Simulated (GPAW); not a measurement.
# Near-edge structure at the Sn K edge of SnS (Fm-3m), part 3 of 3

How does the Sn K edge of SnS (Fm-3m) move when the bonds are compressed or stretched?

GPAW 26.7.0; X-ray absorption from dipole matrix elements to empty bands, plane-wave PAW LDA.

So far. Step 4 (Spectrum with FCH, Sn atom 1): The energy difference (zero at 29256 eV) isn't read as a photon energy: for so heavy an absorber the terms left out (the hole's spin, the functional's error) amount to tens of eV or more. Step 6 (Spectrum with FCH, Sn atom 1): The scaled spectrum changes by 2 % r.m.s. The highest intensity below 24 eV stays at 2.6 eV.

## Step 8: Spectrum with FCH, Sn atom 1

Shorter bonds are expected to push antibonding states and scattering resonances up, and longer ones down; the cell is scaled to test that.

Changed against the first core-hole run: volume scale from 1 to 0.97.

The input, xas.py:

```python
import numpy as np
from ase import Atoms
from ase.parallel import parprint, paropen
from gpaw import GPAW, PW, FermiDirac, Mixer, MixerDif, setup_paths
from gpaw.test import gen
setup_paths.insert(0, '.')
gen('Sn', name='fch1s', xcname='LDA', corehole=(1, 0, 1), write_xml=True)
from gpaw.mpi import world
world.barrier()

atoms = Atoms('Sn4S4',
    cell=[[0, -5.74141014, 0],
     [-5.74141014, 0, 0],
     [0, 0, -5.74141014]],
    scaled_positions=[[0.5, 0.5, 0.5],
     [0, 0.5, 0],
     [0.5, 0, 0],
     [0, 0, 0.5],
     [0, 0, 0],
     [0.5, 0, 0.5],
     [0, 0.5, 0.5],
     [0.5, 0.5, 0]],
    pbc=True)
atoms.calc = calc = GPAW(legacy_gpaw=True, mode=PW(430, force_complex_dtype=True), xc='LDA', setups={0: 'fch1s'},
    kpts={'size': (3, 3, 3), 'gamma': True}, occupations=FermiDirac(0.02),
    charge=0, mixer=Mixer(0.1, 5, 50), maxiter=150,
    convergence={'density': 0.0001, 'eigenstates': 1e-6}, txt='scf.txt')
energy = atoms.get_potential_energy() + calc.get_reference_energy()
ef = calc.get_fermi_level()
out = dict(energy=energy, fermi=ef, forces=atoms.get_forces().tolist())
parprint(f'all-electron energy {energy:.4f} eV, Fermi level {ef:.4f} eV')
ev = np.array([[calc.get_eigenvalues(k, s) for k in range(len(calc.get_ibz_k_points()))] for s in range(calc.get_number_of_spins())])
out['homo'], out['lumo'], out['counts'] = ev[ev < ef].max(), ev[ev > ef].min(), sorted(set((ev < ef).sum((0, 2)).tolist()))
out['filled'] = (ev[:, 0] < ef).sum(1).tolist()

from ase.units import Ha
from gpaw.xas import dipole_matrix_elements
nb = int(calc.get_number_of_electrons() / 2) + 115
top, nb = nb, nb + 8 + nb // 12
nscf = calc.fixed_density(kpts={'size': (4, 4, 4), 'gamma': True}, nbands=nb,
    convergence={'bands': top, 'eigenstates': 5e-3}, maxiter=60, txt='nscf.txt')
cell = atoms.cell.array
ops = [cell.T @ U.T @ np.linalg.inv(cell.T) for U in nscf.wfs.kd.symmetry.op_scc]
filled = [40]  # bands filled in the ground state, by spin
E = np.arange(-6, 34, 0.1)
fwhm = np.interp(E, [4, 25], [8.49, 8.49])
Y, X, zero, highest = 0, 0, 1e9, 1e9
for spin in range(nscf.get_number_of_spins()):
    wfs = nscf.wfs
    mine = wfs.bd.get_slice()  # this rank's bands
    A = dipole_matrix_elements(wfs.setups[0])
    eps = np.zeros((wfs.kd.nibzkpts, nb))
    d = np.zeros((3, A.shape[1], wfs.kd.nibzkpts, nb), complex)
    for kpt in wfs.kpt_u:
        if kpt.s == spin and 0 in kpt.P_ani:
            eps[kpt.k, mine] = kpt.eps_n * Ha
            d[:, :, kpt.k, mine] = (kpt.weight * wfs.nspins / 2) ** 0.5 * np.inner(A, kpt.P_ani[0])
    world.sum(eps)
    world.sum(d)
    T = np.einsum('amkn,bmkn->abkn', d, d.conj()).real
    T = sum(np.einsum('ai,ijkn,bj->abkn', R, T, R) for R in ops) / len(ops)
    empty = np.ones_like(eps, bool) & (np.arange(nb) >= filled[spin])
    zero, highest = min(zero, eps[empty].min()), min(highest, eps[:, top - 1].min())
    lines = [(eps, T, empty)] if spin == 0 else lines + [(eps, T, empty)]
for eps, T, empty in lines:
    f = np.einsum('aakn->akn', T).reshape(3, -1)
    x = eps.ravel() - zero
    w = np.interp(x, E, fwhm) / 2.35482
    g = np.exp(-0.5 * ((E[:, None] - x) / w) ** 2) / (w * (2 * np.pi) ** 0.5)
    Y = Y + (f * empty.ravel()) @ g.T
    X = X + (f * ~empty.ravel()) @ g.T
out.update(E=E.round(2).tolist(), xas=Y.tolist(), xes=X.tolist(), zero=zero, valid=highest - zero, nk=len(eps), nb=nb)
for i in range(0, len(E), 10):
    parprint(f'{E[i]:7.2f}', *(f'{v:10.3e}' for v in Y[:, i]))
import json
with paropen('out.json', 'w') as f:
    json.dump(out, f)
```

Run with:

```
$ OMP_NUM_THREADS=1 mpirun -n 4 gpaw python xas.py
```

Numbers of over 12 decimals in the logs are rounded to 6 here.

The log of the run:

```text
Input parameters:
  convergence: {density: 0.0001,
                eigenstates: 1e-06}
  kpts: {gamma: True,
         size: (3, 3, 3)}
  maxiter: 150
  mixer: {backend: pulay,
          beta: 0.1,
          method: separate,
          nmaxold: 5,
          weight: 50}
  mode: {ecut: 430.0,
         force_complex_dtype: True,
         name: pw}
  occupations: {fixmagmom: False,
                name: fermi-dirac,
[...]
*d    :    -0.556882
--------------------------------

Diagonalizing with gridspacing h=0.050

state   all-electron     PAW
-------------------------------
5s:      -0.761474    -0.762236
5p:      -0.450294    -0.451667
4d:      -1.556882    -1.557625
*f:                   -0.025424
-------------------------------
all-electron energy -685551.7772 eV, Fermi level 6.3308 eV
[...]
32.00  1.497e-08  1.497e-08  1.497e-08
  33.00  1.449e-08  1.449e-08  1.449e-08
[key lines of the parts left out:]
Converged after 12 iterations.
Dipole moment: (-0.000000, -0.000000, -0.000000) |e|*Ang
Free energy:    -55.611934
Fermi level: 6.33078
```

Wall time 27 s (4 MPI ranks of Intel Xeon Platinum 8488C (Sapphire Rapids), shared host); peak memory 0.28 GiB; 1.8 min of CPU time.

```csv
E (eV),first run,this run
-2.0,0.77,0.75
-1.0,0.99,0.97
0.0,1.19,1.17
1.0,1.34,1.33
2.0,1.43,1.41
3.0,1.43,1.42
4.0,1.36,1.36
5.0,1.24,1.25
6.0,1.10,1.11
7.0,0.98,0.99
8.0,0.89,0.90
9.0,0.83,0.84
10.0,0.81,0.81
11.0,0.81,0.82
12.0,0.83,0.83
13.0,0.85,0.85
14.0,0.87,0.86
15.0,0.87,0.87
16.0,0.87,0.87
17.0,0.85,0.85
18.0,0.83,0.83
19.0,0.81,0.81
20.0,0.80,0.79
21.0,0.79,0.78
22.0,0.80,0.79
23.0,0.82,0.80
24.0,0.84,0.82
25.0,0.87,0.85
26.0,0.89,0.87
27.0,0.90,0.89
28.0,0.91,0.90
29.0,0.92,0.90
30.0,0.92,0.90
31.0,0.92,0.89
```

The scaled spectrum changes by 1 % r.m.s. The highest intensity below 24 eV stays at 2.6 eV.

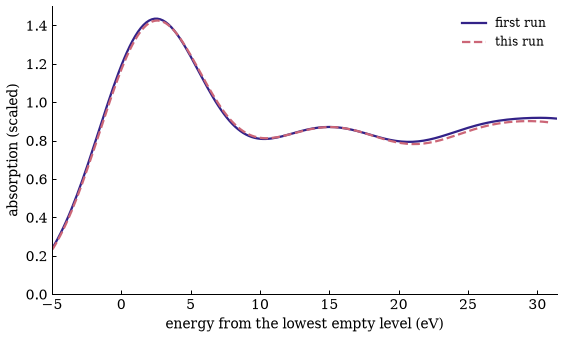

The effect of the change (volume scale from 1 to 0.97).

The photon energy of the zero moves by +0.01 eV.

## Step 9: Reference energy of the supercell

The cell changes for the next run, so it gets a reference energy of its own.

The cell differs from the one that the last finished run ended in (a 5.741 → 5.857 Å, b 5.741 → 5.857 Å, c 5.741 → 5.857 Å).

The input, scf.py:

```python
import numpy as np
from ase import Atoms
from ase.parallel import parprint, paropen
from gpaw import GPAW, PW, FermiDirac, Mixer, MixerDif, setup_paths
from gpaw.test import gen
setup_paths.insert(0, '.')
gen('Sn', name='nch1s', xcname='LDA', corehole=(1, 0, 0), write_xml=True)
from gpaw.mpi import world
world.barrier()

atoms = Atoms('Sn4S4',
    cell=[[0, -5.85742948, 0],
     [-5.85742948, 0, 0],
     [0, 0, -5.85742948]],
    scaled_positions=[[0.5, 0.5, 0.5],
     [0, 0.5, 0],
     [0.5, 0, 0],
     [0, 0, 0.5],
     [0, 0, 0],
     [0.5, 0, 0.5],
     [0, 0.5, 0.5],
     [0.5, 0.5, 0]],
    pbc=True)
atoms.calc = calc = GPAW(legacy_gpaw=True, mode=PW(430, force_complex_dtype=True), xc='LDA', setups={0: 'nch1s'},
    kpts={'size': (3, 3, 3), 'gamma': True}, occupations=FermiDirac(0.02),
    charge=0, mixer=Mixer(0.1, 5, 50), maxiter=150,
    convergence={'density': 0.0001, 'eigenstates': 1e-6}, txt='scf.txt')
energy = atoms.get_potential_energy() + calc.get_reference_energy()
ef = calc.get_fermi_level()
out = dict(energy=energy, fermi=ef, forces=atoms.get_forces().tolist())
parprint(f'all-electron energy {energy:.4f} eV, Fermi level {ef:.4f} eV')
ev = np.array([[calc.get_eigenvalues(k, s) for k in range(len(calc.get_ibz_k_points()))] for s in range(calc.get_number_of_spins())])
out['homo'], out['lumo'], out['counts'] = ev[ev < ef].max(), ev[ev > ef].min(), sorted(set((ev < ef).sum((0, 2)).tolist()))
out['filled'] = (ev[:, 0] < ef).sum(1).tolist()
import json
with paropen('out.json', 'w') as f:
    json.dump(out, f)
```

Run with:

```
$ OMP_NUM_THREADS=1 mpirun -n 4 gpaw python scf.py
```

The log of the run:

```text
Input parameters:
  convergence: {density: 0.0001,
                eigenstates: 1e-06}
  kpts: {gamma: True,
         size: (3, 3, 3)}
  maxiter: 150
  mixer: {backend: pulay,
          beta: 0.1,
          method: separate,
          nmaxold: 5,
          weight: 50}
  mode: {ecut: 430.0,
         force_complex_dtype: True,
         name: pw}
  occupations: {fixmagmom: False,
                name: fermi-dirac,
[...]
*s    :     0.603157
5p(2) :    -0.142200     1.024228
*p    :     0.857800
4d(10):    -0.952163     0.215312
*d    :     0.047837
--------------------------------

Diagonalizing with gridspacing h=0.050

state   all-electron     PAW
-------------------------------
5s:      -0.396843    -0.397377
5p:      -0.142200    -0.142842
4d:      -0.952163    -0.953074
*f:                    0.066259
-------------------------------
all-electron energy -714801.7475 eV, Fermi level 5.8461 eV
[key lines of the parts left out:]
Converged after 9 iterations.
Dipole moment: (0.000000, -0.000000, 0.000000) |e|*Ang
Free energy:    -41.064442
Fermi level: 5.84611
```

Wall time 7.3 s (4 MPI ranks); peak memory 0.23 GiB.

Reference energy: -714801.748 eV with the cores included.

## Step 10: Spectrum with FCH, Sn atom 1

Shorter bonds are expected to push antibonding states and scattering resonances up, and longer ones down; the cell is scaled to test that.

Changed against the first core-hole run: volume scale from 1 to 1.03.

xas.py, as its differences from that of step 8:

```diff
@@ -11,5 +11,5 @@
 atoms = Atoms('Sn4S4',
-    cell=[[0, -5.74141014, 0],
-     [-5.74141014, 0, 0],
-     [0, 0, -5.74141014]],
+    cell=[[0, -5.85742948, 0],
+     [-5.85742948, 0, 0],
+     [0, 0, -5.85742948]],
     scaled_positions=[[0.5, 0.5, 0.5],
@@ -37,3 +37,3 @@
 from gpaw.xas import dipole_matrix_elements
-nb = int(calc.get_number_of_electrons() / 2) + 115
+nb = int(calc.get_number_of_electrons() / 2) + 122
 top, nb = nb, nb + 8 + nb // 12
```

Run with:

```
$ OMP_NUM_THREADS=1 mpirun -n 4 gpaw python xas.py
```

The log of the run:

```text
Input parameters:
  convergence: {density: 0.0001,
                eigenstates: 1e-06}
  kpts: {gamma: True,
         size: (3, 3, 3)}
  maxiter: 150
  mixer: {backend: pulay,
          beta: 0.1,
          method: separate,
          nmaxold: 5,
          weight: 50}
  mode: {ecut: 430.0,
         force_complex_dtype: True,
         name: pw}
  occupations: {fixmagmom: False,
                name: fermi-dirac,
[...]
*d    :    -0.556882
--------------------------------

Diagonalizing with gridspacing h=0.050

state   all-electron     PAW
-------------------------------
5s:      -0.761474    -0.762236
5p:      -0.450294    -0.451667
4d:      -1.556882    -1.557625
*f:                   -0.025424
-------------------------------
all-electron energy -685550.7315 eV, Fermi level 5.5563 eV
[...]
32.00  1.558e-08  1.558e-08  1.558e-08
  33.00  1.527e-08  1.527e-08  1.527e-08
[key lines of the parts left out:]
Converged after 13 iterations.
Dipole moment: (0.000000, 0.000000, 0.000000) |e|*Ang
Free energy:    -54.566204
Fermi level: 5.55630
```

Run time: 31 s. Hardware: 4 MPI ranks; peak memory 0.29 GiB; 2.1 min of CPU time.

```csv
E (eV),first run,this run
-2.0,0.77,0.78
-1.0,0.99,1.01
0.0,1.19,1.21
1.0,1.34,1.36
2.0,1.43,1.44
3.0,1.43,1.43
4.0,1.36,1.35
5.0,1.24,1.23
6.0,1.10,1.09
7.0,0.98,0.97
8.0,0.89,0.88
9.0,0.83,0.82
10.0,0.81,0.81
11.0,0.81,0.81
12.0,0.83,0.83
13.0,0.85,0.85
14.0,0.87,0.87
15.0,0.87,0.87
16.0,0.87,0.87
17.0,0.85,0.85
18.0,0.83,0.83
19.0,0.81,0.81
20.0,0.80,0.81
21.0,0.79,0.81
22.0,0.80,0.82
23.0,0.82,0.84
24.0,0.84,0.86
25.0,0.87,0.88
26.0,0.89,0.90
27.0,0.90,0.91
28.0,0.91,0.92
29.0,0.92,0.93
30.0,0.92,0.93
31.0,0.92,0.93
```

The scaled spectrum changes by 1 % r.m.s. The highest intensity below 24 eV goes from 2.6 eV (1.44) to 2.4 eV (1.44).

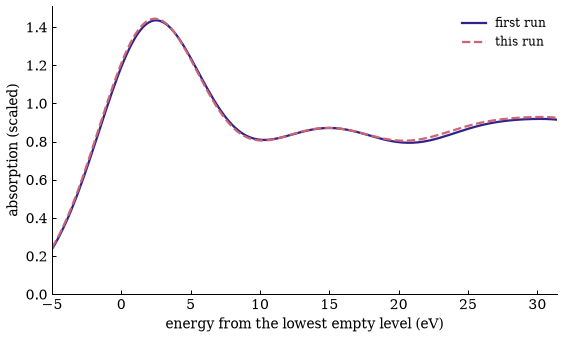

The effect of the change (volume scale from 1 to 1.03).

The photon energy of the zero moves by -0.01 eV.

## Step 11: Supercell without a hole, the energy reference

The cell changes for the next run, so it gets a reference energy of its own.

The cell differs from the one that the last finished run ended in (a 5.857 → 5.914 Å, b 5.857 → 5.914 Å, c 5.857 → 5.914 Å).

scf.py, as its differences from that of step 9:

```diff
@@ -11,5 +11,5 @@
 atoms = Atoms('Sn4S4',
-    cell=[[0, -5.85742948, 0],
-     [-5.85742948, 0, 0],
-     [0, 0, -5.85742948]],
+    cell=[[0, -5.91375437, 0],
+     [-5.91375437, 0, 0],
+     [0, 0, -5.91375437]],
     scaled_positions=[[0.5, 0.5, 0.5],
```

Run with:

```
$ OMP_NUM_THREADS=1 mpirun -n 4 gpaw python scf.py
```

The log of the run:

```text
Input parameters:
  convergence: {density: 0.0001,
                eigenstates: 1e-06}
  kpts: {gamma: True,
         size: (3, 3, 3)}
  maxiter: 150
  mixer: {backend: pulay,
          beta: 0.1,
          method: separate,
          nmaxold: 5,
          weight: 50}
  mode: {ecut: 430.0,
         force_complex_dtype: True,
         name: pw}
  occupations: {fixmagmom: False,
                name: fermi-dirac,
[...]
*s    :     0.603157
5p(2) :    -0.142200     1.024228
*p    :     0.857800
4d(10):    -0.952163     0.215312
*d    :     0.047837
--------------------------------

Diagonalizing with gridspacing h=0.050

state   all-electron     PAW
-------------------------------
5s:      -0.396843    -0.397377
5p:      -0.142200    -0.142842
4d:      -0.952163    -0.953074
*f:                    0.066259
-------------------------------
all-electron energy -714801.5231 eV, Fermi level 5.4929 eV
[key lines of the parts left out:]
Converged after 9 iterations.
Dipole moment: (-0.000000, -0.000000, -0.000000) |e|*Ang
Free energy:    -40.840118
Fermi level: 5.49289
```

It took 7.3 s on 4 MPI ranks; peak memory 0.24 GiB.

Reference energy: -714801.523 eV with the cores included.

## Step 12: Spectrum with FCH, Sn atom 1

Shorter bonds are expected to push antibonding states and scattering resonances up, and longer ones down; the cell is scaled to test that.

Changed against the first core-hole run: volume scale from 1 to 1.06.

xas.py, as its differences from that of step 10:

```diff
@@ -11,5 +11,5 @@
 atoms = Atoms('Sn4S4',
-    cell=[[0, -5.85742948, 0],
-     [-5.85742948, 0, 0],
-     [0, 0, -5.85742948]],
+    cell=[[0, -5.91375437, 0],
+     [-5.91375437, 0, 0],
+     [0, 0, -5.91375437]],
     scaled_positions=[[0.5, 0.5, 0.5],
@@ -37,3 +37,3 @@
 from gpaw.xas import dipole_matrix_elements
-nb = int(calc.get_number_of_electrons() / 2) + 122
+nb = int(calc.get_number_of_electrons() / 2) + 126
 top, nb = nb, nb + 8 + nb // 12
```

Run with:

```
$ OMP_NUM_THREADS=1 mpirun -n 4 gpaw python xas.py
```

The log of the run:

```text
Input parameters:
  convergence: {density: 0.0001,
                eigenstates: 1e-06}
  kpts: {gamma: True,
         size: (3, 3, 3)}
  maxiter: 150
  mixer: {backend: pulay,
          beta: 0.1,
          method: separate,
          nmaxold: 5,
          weight: 50}
  mode: {ecut: 430.0,
         force_complex_dtype: True,
         name: pw}
  occupations: {fixmagmom: False,
                name: fermi-dirac,
[...]
*d    :    -0.556882
--------------------------------

Diagonalizing with gridspacing h=0.050

state   all-electron     PAW
-------------------------------
5s:      -0.761474    -0.762236
5p:      -0.450294    -0.451667
4d:      -1.556882    -1.557625
*f:                   -0.025424
-------------------------------
all-electron energy -685550.1578 eV, Fermi level 5.2041 eV
[...]
32.00  1.570e-08  1.570e-08  1.570e-08
  33.00  1.540e-08  1.540e-08  1.540e-08
[key lines of the parts left out:]
Converged after 13 iterations.
Dipole moment: (-0.000000, -0.000000, -0.000000) |e|*Ang
Free energy:    -53.992523
Fermi level: 5.20415
```

Elapsed: 31 s, on 4 MPI ranks; peak memory 0.29 GiB; 2.1 min of CPU time.

```csv
E (eV),first run,this run
-2.0,0.77,0.80
-1.0,0.99,1.03
0.0,1.19,1.23
1.0,1.34,1.38
2.0,1.43,1.45
3.0,1.43,1.43
4.0,1.36,1.35
5.0,1.24,1.22
6.0,1.10,1.08
7.0,0.98,0.96
8.0,0.89,0.87
9.0,0.83,0.82
10.0,0.81,0.80
11.0,0.81,0.81
12.0,0.83,0.83
13.0,0.85,0.85
14.0,0.87,0.87
15.0,0.87,0.87
16.0,0.87,0.87
17.0,0.85,0.85
18.0,0.83,0.83
19.0,0.81,0.82
20.0,0.80,0.81
21.0,0.79,0.82
22.0,0.80,0.83
23.0,0.82,0.85
24.0,0.84,0.88
25.0,0.87,0.90
26.0,0.89,0.91
27.0,0.90,0.92
28.0,0.91,0.93
29.0,0.92,0.94
30.0,0.92,0.94
31.0,0.92,0.94
```

Against the first run the r.m.s. difference is 2 %. The highest intensity below 24 eV goes from 2.6 eV (1.44) to 2.4 eV (1.45).

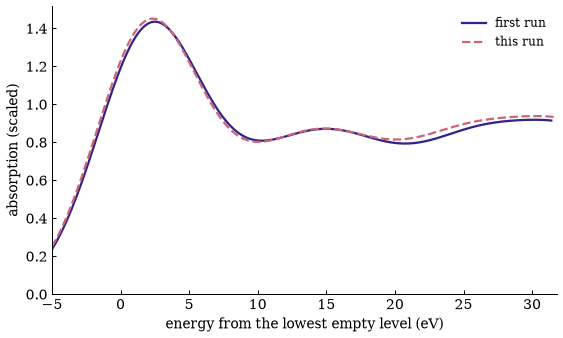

The effect of the change (volume scale from 1 to 1.06).

The photon energy of the zero moves by -0.02 eV.

## Step 13: The volumes side by side

```csv
volume,nearest distance (Å),shift of the zero (eV),maximum 1 (eV above own zero),maximum 2 (eV above own zero)
0.94,2.841,+0.03,2.6,15.2
0.97,2.871,+0.01,2.6,15.0
1,2.900,+0.00,2.6,15.0
1.03,2.929,-0.01,2.4,15.0
1.06,2.957,-0.02,2.4,14.8
```

The curves, each shifted by its zero's change so that they share one photon-energy axis, counted from the zero at V × 1:

```csv
E (eV),V × 0.94,V × 0.97,V × 1,V × 1.03,V × 1.06
-2.0,0.72,0.75,0.77,0.79,0.80
-1.0,0.94,0.96,0.99,1.01,1.03
0.0,1.14,1.17,1.19,1.21,1.23
1.0,1.30,1.32,1.34,1.36,1.38
2.0,1.39,1.41,1.43,1.44,1.45
3.0,1.41,1.42,1.43,1.43,1.43
4.0,1.36,1.36,1.36,1.35,1.35
5.0,1.25,1.25,1.24,1.23,1.22
6.0,1.13,1.12,1.10,1.09,1.08
7.0,1.01,0.99,0.98,0.97,0.96
8.0,0.91,0.90,0.89,0.88,0.87
9.0,0.85,0.84,0.83,0.82,0.82
10.0,0.82,0.82,0.81,0.81,0.80
11.0,0.82,0.82,0.81,0.81,0.81
12.0,0.83,0.83,0.83,0.83,0.83
13.0,0.85,0.85,0.85,0.85,0.85
14.0,0.86,0.86,0.87,0.87,0.87
15.0,0.87,0.87,0.87,0.87,0.87
16.0,0.87,0.87,0.87,0.87,0.87
17.0,0.85,0.85,0.85,0.85,0.85
18.0,0.83,0.83,0.83,0.83,0.83
19.0,0.81,0.81,0.81,0.81,0.82
20.0,0.78,0.79,0.80,0.81,0.81
21.0,0.77,0.78,0.79,0.81,0.82
22.0,0.77,0.79,0.80,0.82,0.83
23.0,0.78,0.80,0.82,0.84,0.85
24.0,0.80,0.82,0.84,0.86,0.88
25.0,0.83,0.85,0.87,0.88,0.90
26.0,0.85,0.87,0.89,0.90,0.91
27.0,0.87,0.89,0.90,0.91,0.92
28.0,0.88,0.90,0.91,0.92,0.93
29.0,0.89,0.90,0.92,0.93,0.94
30.0,0.89,0.90,0.92,0.93,0.94
```

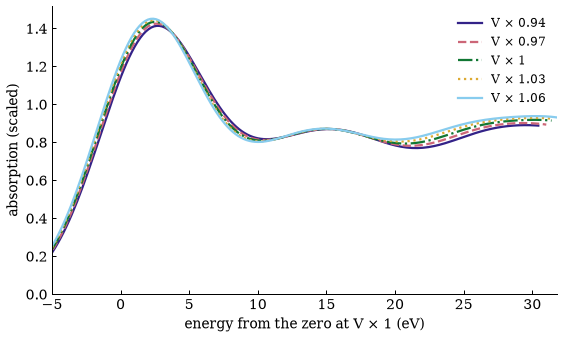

The edge at each volume, on one photon-energy scale.

## Step 14: Summary of results

| Item | Value |
| --- | --- |
| absorber and edge | Sn K, atom 1 of the ground-state input (counted from 1) |
| surroundings | 6 S at 2.90 Å (octahedral, site symmetry m-3m) |
| highest intensity below 24 eV | 2.6 eV above the zero, height 1.44 |

**Reading.** From V × 0.94 to V × 1.06 the nearest distance grows by 0.116 Å and the zero moves by -0.05 eV. Above their own zero, the maxima move from 2.6 to 2.4 eV and from 15.2 to 14.8 eV. The Sn K edge of atom 1, with 6 S at 2.90 Å (octahedral, site symmetry m-3m), has its highest intensity of the first 24 eV at 2.6 eV above the zero, 1.4 times the mean level of the first 20 eV (Gaussian full width 8.49 eV). The script folds with a Gaussian, whereas the core hole's own line is a Lorentzian, so the onset is too steep and the first peak too high. The gap reads 0.88 to 2.01 eV on different meshes, so it is partly a figure of the sampling, and the zero with it. The holes are only 5.8 Å apart, so the shape is probably not converged with cell size; no larger cell was run here. The structure is a published determination, not relaxed.

[Banner, clock and machine lines of the logs are left out without a mark of their own.]

[Logs are printed without paths, hosts, clocks, repeated set-up lines and the standing remarks that a program may print on its own settings, such as how far it seeks lower states.]

[Hosts, paths, dates, database ids (printed as entryN), source tags and the programs' standing remarks are cut or masked in the printed files.]

[Lists of maxima count a maximum above −3 eV only where it reaches 4 % of the highest in the window and stands out from its surroundings by 2 % of it (1.5 % where it reaches 55 %); shoulders and weaker maxima are passed over, and of the rest the first, up to two pre-edge ones and the few strongest are named.]
